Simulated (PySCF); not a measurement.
# BLYP/6-311+G(d,p) run of PF3 (phosphorus trifluoride)

Aim: the energy change on altering one bond length of PF3 (phosphorus trifluoride) at BLYP/6-311+G**, from 2 runs. Input form: a Python script.

Program for the calculation: PySCF 2.14.0.

3 further runs of the same task are left out: 3 set aside as unsound or not needed. Runs told in other sessions of the task aren't counted.

**What was measured.**

From NIST CCCBDB, for the gas: dipole moment 1.03 D.

The results are compared with them further down.

### 1 The molecule

The species is PF3 (4 atoms), meant as a singlet with charge 0. SMILES: `FP(F)F`. The coordinates come from a PBE0-D4/def2-TZVP relaxation.

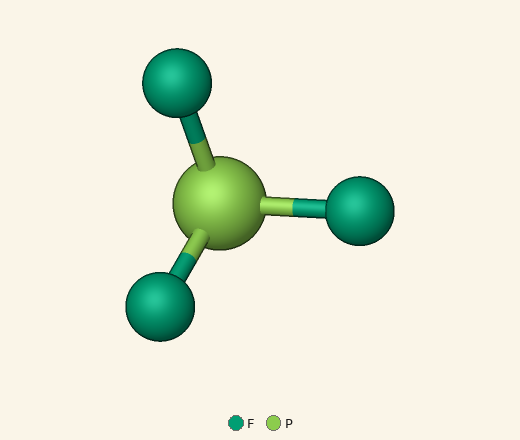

Viewed from a chosen angle; fluorine teal, phosphorus green.

### 2 A single-point energy at BLYP/6-311+G(d,p)

The input, run.py:

```python
from pyscf import gto, dft

system = gto.M(
    atom='''
F        0.834400      -0.663200       0.874500
P       -0.297500       0.314600       0.392300
F       -1.061900      -0.696500      -0.536900
F        0.525000       1.045200      -0.730000
''',
    verbose=3,
    spin=0,
    basis='6-311+g**',
    max_memory=1860,
)

ks = dft.RKS(system)
ks.xc = 'blyp'
ks.conv_tol = 1e-10
ks.grids.level = 5
ks.kernel()
if not ks.converged:
    ks = ks.newton().run(ks.mo_coeff, ks.mo_occ)

e_tot = ks.e_tot
print('E = %.10f Eh' % e_tot)
```

On the command line:

```
$ OMP_NUM_THREADS=1 python run.py
```

The program printed:

```text
converged SCF energy = -641.058092062142
E = -641.0580920621 Eh
```

Run time: 12 s. Hardware: 1 thread of Arm Neoverse V2, shared host; peak memory 0.48 GiB.

### 3 The distorted shape

The input, calc.py:

```python
from pyscf import gto, dft

mol = gto.M(
    atom='''
F      0.799596    -1.943619     2.713042
P     -1.339385    -0.095845     1.801816
F     -2.783892    -2.006547     0.045883
F      0.992106     1.975142    -1.379500
''',
    verbose=3,
    basis='6-311+g**',
    max_memory=1860,
    unit='bohr',
)

mf = dft.RKS(mol)
mf.xc = 'blyp'
mf.conv_tol = 1e-10
mf.grids.level = 5
mf.kernel()
if not mf.converged:
    mf = mf.newton().run(mf.mo_coeff, mf.mo_occ)

e_final = mf.e_tot
print(f'total energy: {e_final:.8f} hartree')
```

On the command line:

```
$ OMP_NUM_THREADS=1 python calc.py
```

The program printed:

```text
converged SCF energy = -640.988214137977
total energy: -640.98821414 hartree
```

It took 16 s on 1 thread of Arm Neoverse V2, shared host; peak memory 0.48 GiB.

### 4 Results

Level: BLYP/6-311+G**.

| quantity | value |
| --- | --- |
| first shape: total energy | -641.05809 Eh |
| first shape: dipole moment | 1.27 D |
| first shape: HOMO energy | -7.98 eV |
| first shape: LUMO energy | -1.38 eV |
| first shape: HOMO–LUMO gap | 6.59 eV |
| distorted shape: total energy | -640.98821 Eh |
| distorted shape: dipole moment | 4.74 D |
| distorted shape: HOMO energy | -7.46 eV |
| distorted shape: LUMO energy | -4.79 eV |
| distorted shape: HOMO–LUMO gap | 2.66 eV |
| energy change with the P2–F4 bond stretched from 1.572 to 2.357 Å | 1.901 eV |

With the P2–F4 bond stretched from 1.572 to 2.357 Å the energy rises by 1.90 eV (183 kJ/mol). The first shape isn't relaxed at this level, so the change isn't measured from a minimum. A restricted reference can't describe the breaking bond well at this length. Experiment gives 1.03 D for the dipole moment (NIST CCCBDB), so the computed value is 0.24 D (23 %) too high. Mulliken charges (distorted shape) run from -0.46 on F4 to +0.69 on P2; in a basis this large or diffuse they mean little.
